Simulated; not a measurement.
PrIn$_{3}$

```xyz
4
Lattice="4.7623 0.0000 0.0000 0.0000 4.7623 0.0000 0.0000 0.0000 4.7623" Properties=species:S:1:pos:R:3 pbc="T T T"
Pr    0.0000    0.0000    0.0000
In    2.3812    2.3812    0.0000
In    2.3812    0.0000    2.3812
In    0.0000    2.3812    2.3812
```

Space group Pm-3m; the SCF solution may not be the lowest one; no Hubbard U on the f states and no spin–orbit coupling; the program warned that an open shell was started evenly filled; spin-polarised.

The calculation used an electronic-structure code, Kohn-Sham DFT of a periodic cell, PBE, built-in PAW.

Core electrons are frozen (PAW), and the valence fields are smoothed inside the atomic spheres.

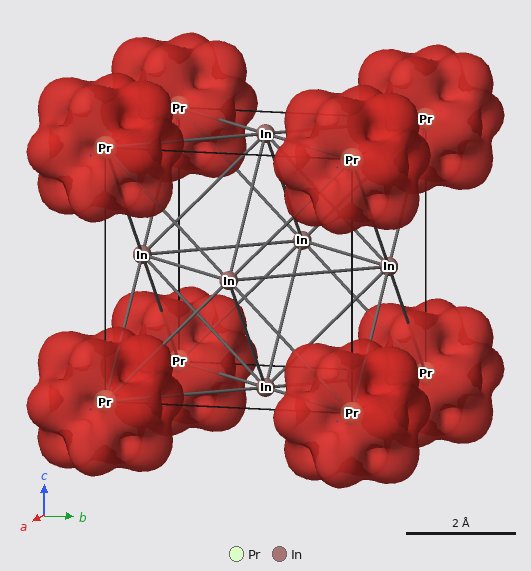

Figure 1. Isosurfaces of the spin density (up minus down) at +0.015 (red) and −0.015 e/Å³ (blue), seen slightly off an axis. Sticks mark near contacts.

Describe the spin distribution.

Answer. The spin density sits on Pr: +2.2 μB in one cell of 4 atoms: parallel moments, as they must be, since the calculation's own cell holds one magnetic site. The cell of the calculation (4 atoms) carries 2.4 μB of net spin moment.

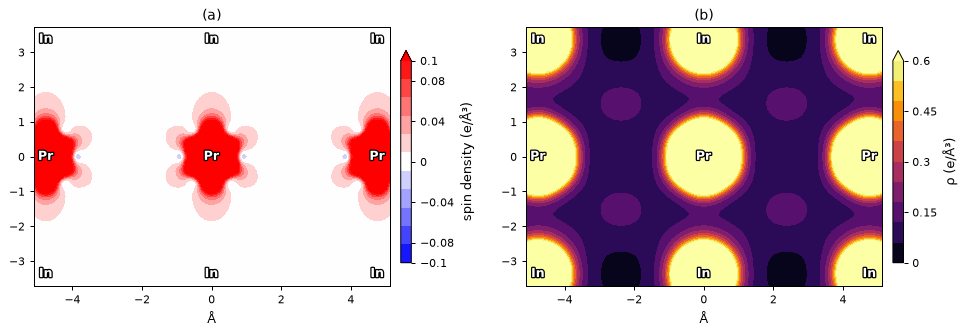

Figure 2. (a) spin density; (b) valence electron density on the (101) plane of the conventional cell.

Describe what can be read from this map.

Answer. The plane passes through Pr and In nuclei. Pr–In (3.37 Å): the density is about 0.13 e/Å³ at the midpoint. Between the atoms the lowest density in this plane is 0.04 e/Å³.

Run time: the PBE single point behind this (4 atoms in its input) took 6.1 s of wall time on 2 threads of Intel Xeon Platinum 8581C (Emerald Rapids), with a peak memory of 0.49 GiB. Launch command: `dft run input.yaml --threads 2 --pin off --max-ram 5120MiB --backend cpu --events-out ev --progress --plain --runs-dir out`. The host was shared, so the time is rough. The program was a development build.
